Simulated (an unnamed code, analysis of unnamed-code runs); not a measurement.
# V_Cl in SrCl2 (Fm-3m), charge +1, part 2 of 2

How does the lattice of SrCl2 (Fm-3m) respond to V_Cl at charge +1, and which states lie at the filling edge? The model is a cell of 48 host atoms with 1 Cl taken out.

unnamed code; plane-wave PAW DFT, PBE; relaxation and single points of a defect supercell at fixed charge in a uniform background.

So far: The structure; Relaxing the atoms, PBE.

## (3) Levels and charges at this geometry

Level of this step: plane-wave PAW DFT, PBE; single point of a charged defect supercell on the structure relaxed with PBE (unnamed code).

This run also reports how far each state near the gap is spread.

Contents of qp1.point/input.yaml:

```yaml
crystal:
  checkpoint: "../qp1.relax_smeared.run"
  host: checkpoint
total_charge: 1
basis:
  ecutwfc: 420
  xc_grid: 2
hamiltonian:
  xc: pbe
kpoints:
  mp_grid: { grid: [1, 1, 1] }
scf:
  occupations: { method: fermi_dirac, width: 0.01 }
  max_iter: 60
output:
  forces: true
  eigenvalues: true
  charged_corrections:
    epsilon: 2.88
    static_epsilon: 8.52
    defect_position: [0.5, 0.5, 0.25]
  eigenstates: { localisation: true }
  populations: true
  band_densities: [{ bands: [v1, v1] }, { bands: [c1, c1] }]
  write_density: true
  write_potential: true
  volumetric_format: npy
checkpoint:
  read: "../qp1.relax_smeared.run"
  write: "../qp1.point.run"
  compress: false
  write_wavefunctions: false
  write_every: 100000
```

Run with:

```
dft run input.yaml --threads 4 --pin off --max-ram 7536MiB --backend cpu --events-out ev --progress --plain --runs-dir out
```

Numbers of over 12 decimals in the logs are rounded to 6 here.

The log of the run:

```text
[...]
crystal.checkpoint: the structure is that of <dir>, a `relax` run, at its step 5: its result, under pbe at a charge of 1 e; 47 atoms read, 0 with a starting moment; crystal.structure_sha256 for this input is
[...]
Crystal: 47 atoms, lattice volume = 1394.925 Å³
Basis set: ecut = 420 eV, 27211 PW (Γ), exchange–correlation on 180×180×180 points (8 copies of the dense FFT grid, shifted against one another)
Bands: 235, of which v1, the nominal top of the filled ones, is band 188 counted from 1 (187 counted from 0)
Symmetry: 1 space group operations
[...]
k-points: 1
[...]
SCF iter   1: F=—  HF=-90295.101220 eV  |F-HF|=—  |Δ(HF+E_count)|=         —  Δρ=1.77e-6  dr2=6.16e-8  ethr=5.18e-11  ⟨swp⟩=4.0  Hψ=588  notcnv=0
[...]
SCF iter   2: F=-90295.101220 eV  HF=-90295.101220 eV  |F-HF|=5.67e-8  |Δ(HF+E_count)|=   6.58e-8  Δρ=1.10e-6  dr2=2.85e-8  ethr=1.64e-11  ⟨swp⟩=9.0  Hψ=1513  notcnv=0
SCF 1 converged in 2 iterations: F = -90295.101220 eV  dr2 = 2.85e-8
[...]
SCF converged after 2 iterations
Free energy (F): -90295.101220 eV
[...]
Internal energy: -90295.101220 eV  (E = F + TS)
E sigma→0 (E₀):  -90295.101220 eV
Fermi energy:    5.206891 eV
[...]
--- Forces (eV/Å), atoms counted from 1 ---
  atom   1  Sr     0.00054005     0.00059080     0.00001613
  atom   2  Sr     0.00062609     0.00005519     0.00069287
  [... 4 atoms left out ...]
  atom   7  Sr     0.00128327    -0.00128118    -0.00124404
  [... 2 atoms left out ...]
  atom  10  Sr    -0.00131300     0.00129244    -0.00125659
  atom  11  Sr    -0.00138995    -0.00137241     0.00149253
  [... 4 atoms left out ...]
  atom  16  Sr     0.00134950     0.00133196     0.00143245
  [... 20 atoms left out ...]
  atom  37  Cl     0.00007381    -0.00003282    -0.00065135
  atom  38  Cl    -0.00013376    -0.00038492    -0.00013570
  [... 2 atoms left out ...]
  atom  41  Cl    -0.00028336    -0.00025921    -0.00020881
  [... 1 atom left out ...]
  atom  43  Cl     0.00037280    -0.00004593     0.00000389
  [... 2 atoms left out ...]
  atom  46  Cl     0.00011980     0.00074136    -0.00009189
  atom  47  Cl    -0.00008493    -0.00005229     0.00018914
  max |Σ_I F_I| component: 2.90e-6 eV/Å
--- Charged-cell corrections in eV (Makov–Payne, q = +1.000 e, ε = 2.880 of the electrons, 8.520 with the ions) ---
[...]
E_corr1          = +0.646267  (monopole, q²α_M/2εL)
  F Makov-Payne    = n/a  (the rows are of the electrons' constant alone; dft place-levels tells what screens the charge)
[...]
--- Band table (eV) ---
[...]
--- Löwdin populations: 47 sites ---
  site symbol       q [e]
     0     Sr      8.3468
     1     Sr      8.3468
  [... 4 atoms left out ...]
     6     Sr      8.3375
  [... 2 atoms left out ...]
     9     Sr      8.3375
    10     Sr      8.3375
  [... 4 atoms left out ...]
    15     Sr      8.3375
  [... 20 atoms left out ...]
    36     Cl      7.7325
    37     Cl      7.7324
  [... 2 atoms left out ...]
    40     Cl      7.7324
  [... 1 atom left out ...]
    42     Cl      7.7324
  [... 2 atoms left out ...]
    45     Cl      7.7324
    46     Cl      7.7324
  spilling = 0.007791 (of n_electrons = 376.000000)
--- Band densities, each state counted as filled ---
  window                                       electrons  max residual (eV)  cut levels
  bands: [v1, v1]                               2.000000             2.2e-9           1
  bands: [c1, c1]                               2.000000             4.0e-4           0
```

Run time: 3.5 s. Hardware: 4 threads of Intel Xeon 6975P-C (Granite Rapids), shared host; peak memory 1.5 GiB; 12 s of CPU time.

States next to the filling edge at the first k-point, on the run's own zero (eigenstates.tsv). The participation number counts the atoms that a state is spread over, of 47; bands count from 0.

```
spin  band  energy (eV)  occupation  participation  largest share on  share
both   182        2.522        2.00           20.1              Cl39   0.08
both   183        2.522        2.00           21.3              Cl31   0.07
both   184        2.522        2.00           24.9              Cl36   0.06
both   185        2.685        2.00           27.1              Cl39   0.05
both   186        2.685        2.00           27.0              Cl33   0.05
both   187        2.685        2.00           27.5              Cl39   0.05
both   188        7.718        0.00           36.3              Cl37   0.05
both   189        8.280        0.00           39.8               Sr8   0.05
both   190        8.280        0.00           40.4               Sr6   0.05
both   191        8.280        0.00           39.6               Sr3   0.04
both   192        8.622        0.00           29.6              Sr11   0.06
```

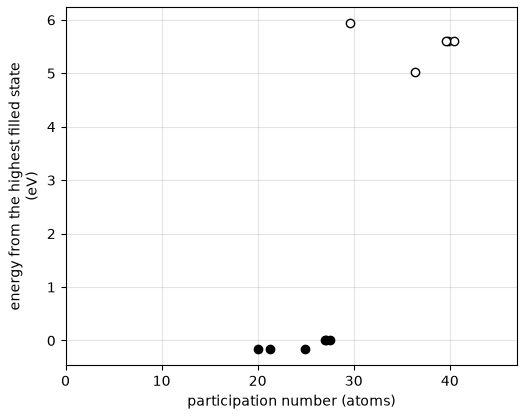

States next to the filling edge at the first k-point: energy against spread. Filled marks are occupied, open marks empty.

Under PBE at the zone centre alone, the highest filled state is spread over 27 of 47 atoms, and the lowest empty one, 5.03 eV above it, is spread over 36 of 47 atoms.

Löwdin populations of the atoms near the centre, and their excess over far atoms of the same element, which can also hold differences between inequivalent host sites (the log counts sites from 0):

```
atom  distance from the centre (Å)  electrons  excess
Cl46                          3.22      7.732   0.006
Cl47                          3.22      7.732   0.006
Cl41                          3.22      7.732   0.006
Cl43                          3.23      7.732   0.006
Cl37                          3.23      7.732   0.006
Cl38                          3.23      7.732   0.006
Sr16                          3.31      8.337  -0.009
Sr10                          3.31      8.337  -0.009
```

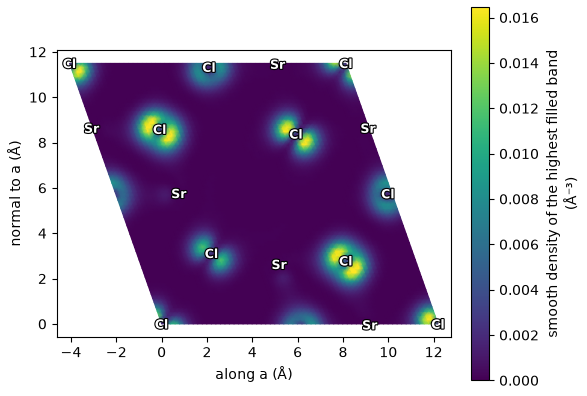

Smooth density of the highest filled band in the ac plane at fractional y = 0.500, through the centre, with atoms of Sr and Cl within 0.45 Å of it.

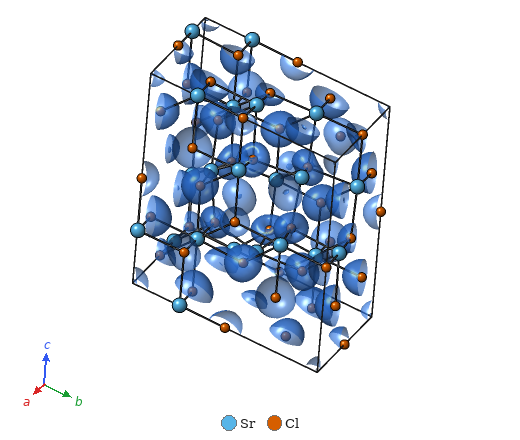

Surface of smooth density of the highest filled band = 0.0041 Å⁻³, which holds about 70 % of the integral of its size. Bonds to atoms that aren't drawn are left out.

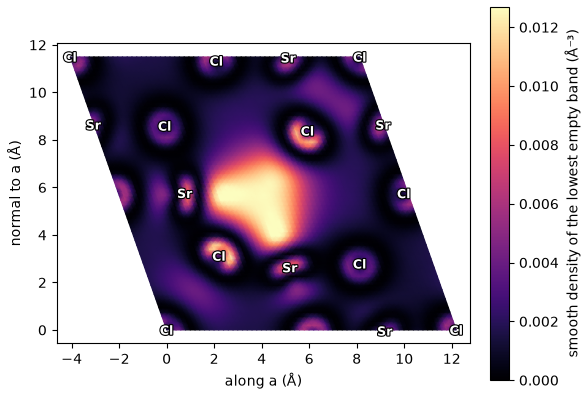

Smooth density of the lowest empty band in the ac plane at fractional y = 0.500, through the centre, with atoms of Sr and Cl within 0.45 Å of it.

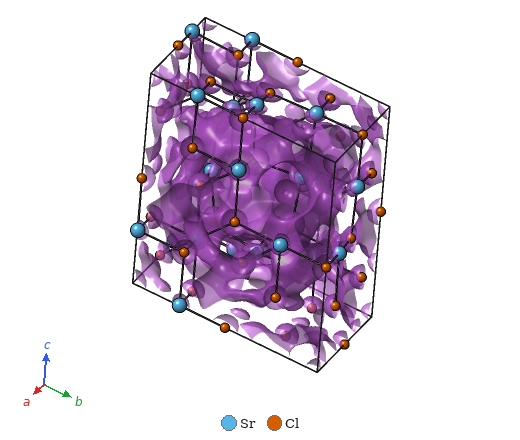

Surface of smooth density of the lowest empty band = 0.0014 Å⁻³, which holds about 70 % of the integral of its size. Bonds to atoms that aren't drawn are left out.

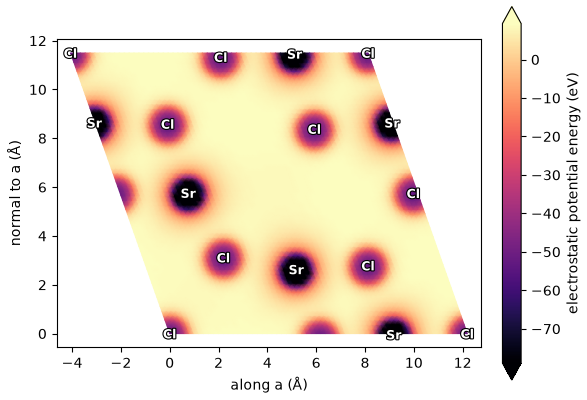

Electrostatic potential energy in the ac plane at fractional y = 0.500, through the centre, with atoms of Sr and Cl within 0.45 Å of it. With pseudopotentials it is smooth inside the atoms' cores, unlike the true potential.

From the caveats of place-levels on the PBE run of this state at the zone centre alone, each cut to its opening words:

- charge +1: it parts from the run at its places by a charge that spreads by about 2.5 Å along one vector (1.7 Å or more is wide), by its potential at epsilon 2.88, taken [...]
- charge +1: its only k-point is the zone centre, where a defect's energies can be off by tenths of an eV or more
- charge +1: its alignment with the host at atomic sites is doubtful: the mean over the far sites moves by -0.2731 eV from their farther parts to their nearer, more than [...]

## (4) Outcome

| Property | Result |
| --- | --- |
| charge | +1 |
| total moment | none, the run has no spin polarisation |
| energy gained in the first finished relaxation of this state as set up | 1.24 eV, from the randomly displaced start |
| largest displacement from the ideal sites | 0.29 Å |
| atoms nearest to the centre | Cl 3.22, Cl 3.22, Cl 3.22, Cl 3.23, Cl 3.23, Cl 3.23 Å |
| highest filled state at the first k-point | spread over 27 of 47 atoms |
| lowest empty state at the first k-point | 5.03 eV above it, spread over 36 of 47 atoms |

At charge +1 the cell relaxes by 1.24 eV from its start (a figure that depends in part on that start) in its first finished relaxation; after the last one (PBE) atoms stand up to 0.29 Å from the ideal sites; at the first k-point the highest filled state is spread over 27 of 47 atoms and the lowest empty one lies 5.03 eV above it. place-levels (PBE) holds charge +1 at 0 μB, and puts (+1/0) at 4.47 eV above the valence top, with a gap of 5.24 eV. The energy fell by 1.236 eV from the randomly displaced start; against the sites as typed, Cl46 ends farthest off, by 0.29 Å, once the mean shift is taken out. Against a neutral run at the same places, place-levels reads the difference in charge as wide (2.49 Å where it is widest against the cell, wide from 1.72 Å); the carrier so read can be that of either run. Limits: sampling at the zone centre alone can move energies of charged and open-shell states by tenths of an eV or more in cells of this size; PBE makes the gap too small and tends to spread out bound carriers.

[Logs are printed without paths, hosts, clocks, repeated set-up lines and the standing remarks that a program may print on its own settings, such as how far it seeks lower states.]

[Hosts, paths, dates, database ids (printed as entryN), source tags and the programs' standing remarks are cut or masked in the printed files.]

[A defect's name tells the site on which it was built; relaxed atoms can leave that site.]

[For some hosts the program warned that the k-mesh of the response run may be too coarse for force constants and the static dielectric constant; such warnings are not shown here.]
